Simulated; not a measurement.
# AlB (triplet): correlated methods under varied settings at distance B1–Al2 = 1.641 Å

What do other methods, bases and active spaces give for AlB (triplet) at this geometry, and how long do they take?

Computed with an electronic-structure code, Gaussian basis. Level: the settings change from run to run.

### Step 1. What is computed

The geometry derives from a PBE0/def2-TZVP stationary point (not a proven minimum). One bond is set to the value named and the two fragments are kept rigid.

2 atoms, charge 0, spin multiplicity 3.

Atoms are counted from 1 here; the program's logs count them from 0.

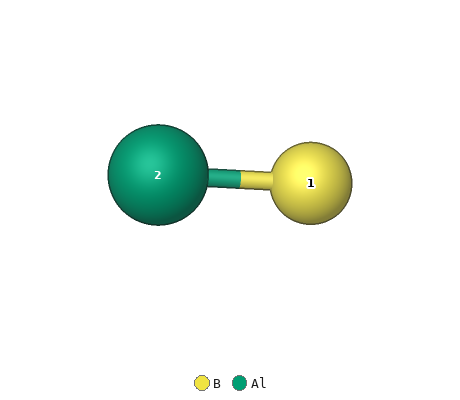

The geometry (boron yellow, aluminium teal); atoms are numbered from 1 in the order of the file.

As a file:

```xyz
2
charge 0, multiplicity 3
B     0.0000    0.0000    0.0000
Al    0.0000    0.0000    1.6410
```

### Step 2. CCSD(T) on ROHF/cc-pVDZ

The input, in.yaml:

```yaml
crystal:
  periodic: [false, false, false]
  atoms:
    - {symbol: B, position_ang: [0.000000, 0.000000, 0.000000]}
    - {symbol: Al, position_ang: [0.000000, 0.000000, 1.641000]}
basis:
  gaussian: {orbitals: cc-pVDZ}
magnetization: {spin_polarized: false, initial_magnetization: 2}
correlation: {method: ccsd_t, electrons: valence}
```

On the command line:

```bash
dft run in.yaml --threads 1 --pin off --events-out ev --progress --plain --max-ram 2393MiB
```

The program printed, cut to the lines that bear on the results:

```text
Functional definition: HF
  name "HF"
  cite "Fock, Z. Phys. 61, 126 (1930) doi:10.1007/BF01340294"
  parent pbe
[...]
315 factors; integrals over basis functions are off by at most 1.0e-3 eV
[...]
mean field -7247.95817209 eV, -266.3575499817 hartree, gradient 2.5e-6 eV, S^2 2.000000; 13 other end points of the search recorded, 0 dependent functions left out
[...]
determinant -7247.95817209 eV, -266.3575499817 hartree, with singles and doubles -7251.72262490 eV, -266.4958910710 hartree
determinant -7247.35613688 eV, -266.3354255959 hartree, with singles and doubles -7250.55238313 eV, -266.4528854792 hartree
determinant -7246.57191156 eV, -266.3066058469 hartree, with singles and doubles -7249.56590709 eV, -266.4166331532 hartree
determinant -7246.51418741 eV, -266.3044845236 hartree, with singles and doubles -7249.99251203 eV, -266.4323105958 hartree
determinant -7247.55019287 eV, -266.3425570220 hartree, with singles and doubles -7251.68375503 eV, -266.4944626297 hartree
determinant -7247.55019287 eV, -266.3425570220 hartree, with singles and doubles -7251.68328365 eV, -266.4944453067 hartree
determinant -7247.95817209 eV, -266.3575499817 hartree, with singles and doubles -7251.72086484 eV, -266.4958263900 hartree
unrestricted determinant -7248.86065285 eV, -266.3907155378 hartree, S^2 2.7954
6 core orbitals not correlated: weight in the atoms' cores, before any rotation towards them, 1.000 or more for the frozen orbitals, at most 0.000 for the correlated occupied ones
reference -7247.95817209 eV, -266.3575499817 hartree; 4, 2 occupied and 22, 24 virtual orbitals, 315 factors
second order -2.78776785 eV of doubles, -0.06031426 eV of singles
cycle   1  -3.76269084 eV  change    1.9e-6 eV  update   4.7e-6
perturbative correction -0.23930300 eV, -0.0087942232 hartree
Total energy: -7251.96016593 eV, -266.5046205427 hartree
```

It took 3.2 s on 1 thread of Arm Neoverse N1, shared host.

From the report: correlation -4.0020 eV; T1 0.073; largest double amplitude 0.20.

### Step 3. HF/6-31G*

The input, in.yaml:

```yaml
crystal:
  periodic: [false, false, false]
  atoms:
    - {symbol: B, position_ang: [0.000000, 0.000000, 0.000000]}
    - {symbol: Al, position_ang: [0.000000, 0.000000, 1.641000]}
basis:
  gaussian: {orbitals: "6-31G*"}
magnetization: {spin_polarized: true, initial_magnetization: 2}
hamiltonian: {xc: hf}
output: {forces: true, orbitals: {seedname: orbitals}}
```

Launched as before.

The program printed, cut to the lines that bear on the results:

```text
Functional definition: HF
  name "HF"
  cite "Fock, Z. Phys. 61, 126 (1930) doi:10.1007/BF01340294"
  parent pbe
[...]
306 factors; integrals over basis functions are off by at most 9.6e-4 eV
[...]
mean field -7248.36863417 eV, -266.3726341848 hartree, gradient 1.7e-5 eV, S^2 2.787066; 5 other end points of the search recorded, 0 dependent functions left out
[...]
reference -7248.36863417 eV, -266.3726341848 hartree; 10, 8 occupied and 24, 26 virtual orbitals, 306 factors
Total energy: -7248.36863417 eV, -266.3726341848 hartree
Atom 0 at     0.000000     0.000000     0.000000 Å, force     0.000000    -0.000000   -10.300813 eV/Å
Atom 1 at     0.000000     0.000000     1.641000 Å, force    -0.000000     0.000000    10.300813 eV/Å
Dipole moment:    -0.000000     0.000000     0.382950 e Å
```

Run time: 0.69 s. Hardware: 1 thread of Arm Neoverse N1, shared host.

From the report: ⟨S²⟩ of the determinant 2.787 (pure triplet: 2.00). The determinant is far from a pure spin state, so its energy mixes those of several spin states (harmless only where they are near-degenerate, as at dissociation).

### Step 4. NEVPT2(10,7)/def2-SVP

The input, in.yaml:

```yaml
crystal:
  periodic: [false, false, false]
  atoms:
    - {symbol: B, position_ang: [0.000000, 0.000000, 0.000000]}
    - {symbol: Al, position_ang: [0.000000, 0.000000, 1.641000]}
basis:
  gaussian: {orbitals: def2-SVP}
magnetization: {spin_polarized: false, initial_magnetization: 2}
correlation: {method: sc_nevpt2, electrons: all, active_space: {window: {electrons: 10, orbitals: 7}, states: [{multiplicity: 3, weights: [1, 0.5, 1, 1]}], root: 1}}
accuracy: high
```

The command is unchanged.

The program printed, cut to the lines that bear on the results:

```text
Functional definition: HF
  name "HF"
  cite "Fock, Z. Phys. 61, 126 (1930) doi:10.1007/BF01340294"
  parent pbe
[...]
570 factors; integrals over basis functions are off by at most 3.6e-9 eV
[...]
mean field -7245.02541615 eV, -266.2497731887 hartree, gradient 2.9e-8 eV, S^2 2.000000; 13 other end points of the search recorded, 0 dependent functions left out
reference -7245.02541615 eV, -266.2497731887 hartree; 10, 8 occupied and 22, 24 virtual orbitals, 570 factors
state -7245.90613006 eV, -266.2821388283 hartree
state -7244.61665132 eV, -266.2347513585 hartree
state -7244.56484152 eV, -266.2328473834 hartree
state -7243.92798391 eV, -266.2094432978 hartree
state -7245.90613006 eV, -266.2821388283 hartree; corrected -7248.16141410 eV, -266.3650189881 hartree
state -7244.61665132 eV, -266.2347513585 hartree; corrected -7246.77819034 eV, -266.3141864522 hartree
state -7244.56484152 eV, -266.2328473834 hartree; corrected -7246.81071946 eV, -266.3153818753 hartree
state -7243.92798391 eV, -266.2094432978 hartree; corrected -7246.36179452 eV, -266.2988841882 hartree
WARN: 2 active orbitals are nearly empty or full. The corrections depend on them more than the energy does, and are more stable in an active space without them
Total energy: -7246.77819034 eV, -266.3141864522 hartree
```

Run time: 4.5 s. Hardware: 1 thread of Arm Neoverse N1, shared host.

From the report: 225 determinants; active occupations (of the averaged states) 2.00, 2.00, 1.97, 1.62, 1.14, 0.74, 0.53. The report marks this result as in doubt.

### Step 5. CASCI(6,5)/6-31G*

The input, in.yaml:

```yaml
crystal:
  periodic: [false, false, false]
  atoms:
    - {symbol: B, position_ang: [0.000000, 0.000000, 0.000000]}
    - {symbol: Al, position_ang: [0.000000, 0.000000, 1.641000]}
basis:
  gaussian: {orbitals: "6-31G*"}
magnetization: {spin_polarized: false, initial_magnetization: 2}
correlation: {active_space: {window: {electrons: 6, orbitals: 5}, fixed_orbitals: true, states: [{multiplicity: 3, weights: [1, 1, 1]}, {multiplicity: 5, weights: [1]}]}}
```

The command is unchanged.

The program printed, cut to the lines that bear on the results:

```text
Functional definition: HF
  name "HF"
  cite "Fock, Z. Phys. 61, 126 (1930) doi:10.1007/BF01340294"
  parent pbe
[...]
537 factors; integrals over basis functions are off by at most 1.6e-7 eV
[...]
mean field -7247.46427061 eV, -266.3393994371 hartree, gradient 8.0e-6 eV, S^2 2.000000; 13 other end points of the search recorded, 0 dependent functions left out
reference -7247.46427061 eV, -266.3393994371 hartree; 10, 8 occupied and 24, 26 virtual orbitals, 537 factors
state -7248.15220390 eV, -266.3646805193 hartree
state -7246.57106837 eV, -266.3065748602 hartree
state -7246.57106837 eV, -266.3065748602 hartree
state -7247.51581771 eV, -266.3412937580 hartree
Total energy: -7247.20253959 eV, -266.3297809995 hartree
```

It took 0.96 s on 1 thread of Arm Neoverse N1, shared host.

From the report: 24 determinants; active occupations (of the averaged states) 1.99, 1.68, 0.79, 0.77, 0.77.

### Step 6. CASSCF(2,5)/cc-pVDZ

The input, in.yaml:

```yaml
crystal:
  periodic: [false, false, false]
  atoms:
    - {symbol: B, position_ang: [0.000000, 0.000000, 0.000000]}
    - {symbol: Al, position_ang: [0.000000, 0.000000, 1.641000]}
basis:
  gaussian: {orbitals: cc-pVDZ, point_charges: [{charge: -0.50, position_ang: [4.763, -0.862, 0.337]}]}
magnetization: {spin_polarized: false, initial_magnetization: 2}
correlation: {active_space: {window: {electrons: 2, orbitals: 5}}}
scf: {lower_state_search: off}
output: {forces: true}
```

Same command.

The program printed, cut to the lines that bear on the results:

```text
Functional definition: HF
  name "HF"
  cite "Fock, Z. Phys. 61, 126 (1930) doi:10.1007/BF01340294"
  parent pbe
[...]
315 factors; integrals over basis functions are off by at most 1.0e-3 eV
[...]
mean field -7247.98455438 eV, -266.3585195130 hartree, gradient 3.5e-6 eV, S^2 2.000000; 0 other end points of the search recorded, 0 dependent functions left out
reference -7247.98455438 eV, -266.3585195130 hartree; 10, 8 occupied and 22, 24 virtual orbitals, 315 factors
state -7248.12902165 eV, -266.3638285873 hartree
[...]
Total energy: -7248.12902165 eV, -266.3638285873 hartree
Atom 0 at     0.000000     0.000000     0.000000 Å, force    -0.019871     0.003596   -11.190538 eV/Å
Atom 1 at     0.000000     0.000000     1.641000 Å, force     0.037347    -0.006759    11.178908 eV/Å
Dipole moment:     0.177806    -0.032179    -0.024854 e Å
Checks for a lower state left out: stability, starts, cluster_reference, orbital_swaps, neighbouring_geometries, increment
```

Wall time 0.42 s (1 thread of Arm Neoverse N1, shared host).

From the report: 25 determinants; active occupations 0.99, 0.99, 0.01, 0.01, 0.00.

### Step 7. HF/def2-SVP

The input, in.yaml:

```yaml
crystal:
  periodic: [false, false, false]
  atoms:
    - {symbol: B, position_ang: [0.000000, 0.000000, 0.000000]}
    - {symbol: Al, position_ang: [0.000000, 0.000000, 1.641000]}
basis:
  gaussian: {orbitals: def2-SVP}
magnetization: {spin_polarized: true, initial_magnetization: 2}
hamiltonian: {xc: hf}
scf: {lower_state_search: off}
output: {orbitals: {seedname: orbitals}}
```

Same command.

The program printed:

```text
Functional definition: HF
  name "HF"
  cite "Fock, Z. Phys. 61, 126 (1930) doi:10.1007/BF01340294"
  parent pbe
  exchange = exact_x
  correlation = 0
these checks for a lower state are left out or cut short: stability, starts, cluster_reference, orbital_swaps, neighbouring_geometries, increment
302 factors; integrals over basis functions are off by at most 1.2e-3 eV
mean field evaluation 1: about -7244.5210 eV, gradient 5.4e0 eV
mean field evaluation 2: about -7244.5463 eV, gradient 5.5e0 eV
mean field evaluation 4: about -7245.0743 eV, gradient 1.5e0 eV
mean field evaluation 8: about -7245.0608 eV, gradient 5.5e-1 eV
mean field evaluation 16: about -7246.0001 eV, gradient 6.6e-5 eV
mean field -7246.00010535 eV, -266.2855923564 hartree, gradient 3.3e-6 eV, S^2 2.816275; 0 other end points of the search recorded, 0 dependent functions left out
reference -7246.00010535 eV, -266.2855923564 hartree; 10, 8 occupied and 22, 24 virtual orbitals, 302 factors
Total energy: -7246.00010535 eV, -266.2855923564 hartree
Checks for a lower state left out: stability, starts, cluster_reference, orbital_swaps, neighbouring_geometries, increment
```

Run time: 0.18 s. Hardware: 1 thread of Arm Neoverse N1, shared host.

From the report: ⟨S²⟩ of the determinant 2.816 (pure triplet: 2.00). The determinant is far from a pure spin state, so its energy mixes those of several spin states (harmless only where they are near-degenerate, as at dissociation).

### Step 8. BCCD/cc-pVDZ

The input, in.yaml:

```yaml
crystal:
  periodic: [false, false, false]
  atoms:
    - {symbol: B, position_ang: [0.000000, 0.000000, 0.000000]}
    - {symbol: Al, position_ang: [0.000000, 0.000000, 1.641000]}
basis:
  gaussian: {orbitals: cc-pVDZ, point_charges: [{charge: -0.50, position_ang: [3.989, 0.491, 0.537]}]}
magnetization: {spin_polarized: false, initial_magnetization: 2}
hamiltonian: {xc: {name: r2SCAN}}
correlation: {method: bccd, electrons: outside_noble_gas}
output: {forces: true}
```

The command is unchanged.

The program printed, cut to the lines that bear on the results:

```text
Functional definition: r2SCAN
  name "r2SCAN"
  cite "Furness, Kaplan, Ning, Perdew & Sun, J. Phys. Chem. Lett. 11, 8208 (2020) doi:10.1021/acs.jpclett.0c02405"
  cite "Furness, Kaplan, Ning, Perdew & Sun, J. Phys. Chem. Lett. 11, 9248 (2020) doi:10.1021/acs.jpclett.0c03077"
  parent r2scan
[...]
315 factors; integrals over basis functions are off by at most 1.0e-3 eV
[...]
mean field -7264.89978506 eV, -266.9801427748 hartree, gradient 6.1e-6 eV, S^2 2.000000; 4 other end points of the search recorded, 0 dependent functions left out
unrestricted determinant -7248.89042748 eV, -266.3918097355 hartree, S^2 2.7897
6 core orbitals not correlated: weight in the atoms' cores, before any rotation towards them, 1.000 or more for the frozen orbitals, at most 0.000 for the correlated occupied ones
reference -7247.71420753 eV, -266.3485844496 hartree; 4, 2 occupied and 22, 24 virtual orbitals, 315 factors
second order -3.23091000 eV of doubles, -0.18652279 eV of singles
cycle   1  -3.66526984 eV  change   -2.5e-1 eV  update   1.1e-1
[...]
cycle  26  -3.97877631 eV  change   -9.8e-9 eV  update   4.2e-7
WARN: the results are in doubt because among natural orbitals full CI differs from the method by -0.142 eV
[...]
Total energy: -7251.69298384 eV, -266.4948017821 hartree
Atom 0 at     0.000000     0.000000     0.000000 Å, force    -0.094183    -0.011593   -11.033017 eV/Å
Atom 1 at     0.000000     0.000000     1.641000 Å, force     0.121077     0.014903    10.986829 eV/Å
Dipole moment:     0.185530     0.022836     0.241860 e Å
In doubt: among natural orbitals full CI differs from the method by -0.142 eV
```

It took 9 s on 1 thread of Arm Neoverse N1, shared host.

From the report: correlation -3.9788 eV; largest double amplitude 0.17. The program marks this result as in doubt; its last lines say why.

### Step 9. CCSD(T)/6-31G

The input, in.yaml:

```yaml
crystal:
  periodic: [false, false, false]
  atoms:
    - {symbol: B, position_ang: [0.000000, 0.000000, 0.000000]}
    - {symbol: Al, position_ang: [0.000000, 0.000000, 1.641000]}
basis:
  gaussian: {orbitals: 6-31G}
magnetization: {spin_polarized: false, initial_magnetization: 2}
hamiltonian: {xc: {name: PBE}}
correlation: {method: ccsd_t, electrons: valence, diis_vectors: 1}
scf: {lower_state_search: full}
```

Same command.

The program printed, cut to the lines that bear on the results:

```text
Functional definition: PBE
  name "PBE"
  cite "Perdew, Burke & Ernzerhof, Phys. Rev. Lett. 77, 3865 (1996) doi:10.1103/PhysRevLett.77.3865"
  parent pbe
[...]
264 factors; integrals over basis functions are off by at most 8.8e-5 eV
[...]
mean field -7260.45702520 eV, -266.8168743615 hartree, gradient 2.2e-6 eV, S^2 2.000000; 12 other end points of the search recorded, 0 dependent functions left out
[...]
unrestricted determinant -7247.73352749 eV, -266.3492944448 hartree, S^2 2.7818
6 core orbitals not correlated: weight in the atoms' cores, before any rotation towards them, 1.000 or more for the frozen orbitals, at most 0.000 for the correlated occupied ones
reference -7246.30265117 eV, -266.2967107100 hartree; 4, 2 occupied and 12, 14 virtual orbitals, 264 factors
second order -2.57218956 eV of doubles, -0.23108013 eV of singles
cycle   1  -2.90961230 eV  change   -1.1e-1 eV  update   1.1e-1
[...]
cycle  51  -3.25434929 eV  change    3.5e-6 eV  update   6.7e-6
perturbative correction -0.17724960 eV, -0.0065138027 hartree
Total energy: -7249.73425005 eV, -266.4228196431 hartree
```

It took 4.6 s on 1 thread of Arm Neoverse N1, shared host.

From the report: correlation -3.4316 eV; T1 0.049; largest double amplitude 0.24. The orbitals are Kohn-Sham ones, so correlation energy and T1 don't compare with those on Hartree-Fock orbitals.

### Step 10. MRCISD+Q(relaxed)(2,8)/cc-pVDZ

The input, in.yaml:

```yaml
crystal:
  periodic: [false, false, false]
  atoms:
    - {symbol: B, position_ang: [0.000000, 0.000000, 0.000000]}
    - {symbol: Al, position_ang: [0.000000, 0.000000, 1.641000]}
basis:
  gaussian: {orbitals: cc-pVDZ}
magnetization: {spin_polarized: false, initial_magnetization: 2}
correlation: {method: fic_mrcisd_q_relaxed, electrons: outside_noble_gas, active_space: {window: {electrons: 2, orbitals: 8}}}
```

The command is unchanged.

The program printed, cut to the lines that bear on the results:

```text
Functional definition: HF
  name "HF"
  cite "Fock, Z. Phys. 61, 126 (1930) doi:10.1007/BF01340294"
  parent pbe
[...]
315 factors; integrals over basis functions are off by at most 1.0e-3 eV
[...]
mean field -7247.95817209 eV, -266.3575499817 hartree, gradient 2.5e-6 eV, S^2 2.000000; 12 other end points of the search recorded, 0 dependent functions left out
reference -7247.95817209 eV, -266.3575499817 hartree; 10, 8 occupied and 22, 24 virtual orbitals, 315 factors
state -7248.19750471 eV, -266.3663452934 hartree
contracted CI cycle   1: correlation 0.00000000 eV, 0.0000000000 hartree, residual 1.02e1 eV
contracted CI cycle   2: correlation -2.93753354 eV, -0.1079523665 hartree, residual 3.21e0 eV
contracted CI cycle   3: correlation -3.26491083 eV, -0.1199832601 hartree, residual 1.48e0 eV
contracted CI cycle   4: correlation -3.34412993 eV, -0.1228945081 hartree, residual 7.20e-1 eV
[...]
contracted CI cycle   7: correlation -3.36783373 eV, -0.1237656068 hartree, residual 8.95e-2 eV
contracted CI cycle   8: correlation -3.36814292 eV, -0.1237769692 hartree, residual 4.09e-2 eV
contracted CI cycle   9: correlation -3.36819400 eV, -0.1237788466 hartree, residual 1.49e-2 eV
contracted CI cycle  10: correlation -3.36820129 eV, -0.1237791144 hartree, residual 6.26e-3 eV
contracted CI cycle  11: correlation -3.36820254 eV, -0.1237791603 hartree, residual 2.53e-3 eV
contracted CI cycle  12: correlation -3.36820274 eV, -0.1237791675 hartree, residual 1.02e-3 eV
contracted CI cycle  13: correlation -3.36820277 eV, -0.1237791687 hartree, residual 4.45e-4 eV
contracted CI cycle  14: correlation -3.36820277 eV, -0.1237791689 hartree, residual 1.83e-4 eV
contracted CI cycle  15: correlation -3.36820278 eV, -0.1237791689 hartree, residual 8.36e-5 eV
state -7248.19750471 eV, -266.3663452934 hartree; corrected -7252.15161141 eV, -266.5116560344 hartree
Total energy: -7252.15161141 eV, -266.5116560344 hartree
```

Run time: 6 s. Hardware: 1 thread of Arm Neoverse N1, shared host.

From the report: 20 determinants; active occupations 0.99, 0.99, 0.01, 0.01, 0.00, 0.00, 0.00, 0.00.

### Step 11. The runs in one table

Where basis and cores are those of an earlier FCI/cc-pVDZ run (-7252.0368 eV), and the state is the same kind, the miss against it is given. † marks a result that the program doubts.

```csv
level,correlated,functions,energy (eV),from FCI (meV),time
CCSD(T) on ROHF/cc-pVDZ,valence,32,-7251.9602,76.6,3.2 s
HF/6-31G*,,34,-7248.3686,,0.69 s
"NEVPT2(10,7)/def2-SVP (excited root 1 of an average) †",all,32,-7246.7782,,4.5 s
"CASCI(6,5)/6-31G* (mean of several states)",,34,-7247.2025,,0.96 s
"CASSCF(2,5)/cc-pVDZ (beside a point charge)",,32,-7248.1290,,0.42 s
HF/def2-SVP,,32,-7246.0001,,0.18 s
"BCCD/cc-pVDZ (beside a point charge, on r2SCAN orbitals) †",outside noble gas,32,-7251.6930,,9 s
CCSD(T)/6-31G (on PBE orbitals),valence,22,-7249.7343,,4.6 s
"MRCISD+Q(relaxed)(2,8)/cc-pVDZ",outside noble gas,32,-7252.1516,-114.9,6 s
```

### Step 12. Outcome

| quantity | value |
| --- | --- |
| runs | 9 |
| quickest | HF/def2-SVP, 0.18 s |
| slowest | BCCD/cc-pVDZ (beside a point charge, on r2SCAN orbitals) †, 9 s |

What this shows: Total energies in different bases, with other cores or another treatment of relativity can't be set against each other. BCCD/cc-pVDZ (beside a point charge, on r2SCAN orbitals) † took 50 times as long as HF/def2-SVP; the jobs differ in more than the method. Among the correlated runs with a miss given, it spans -115 to +77 meV.
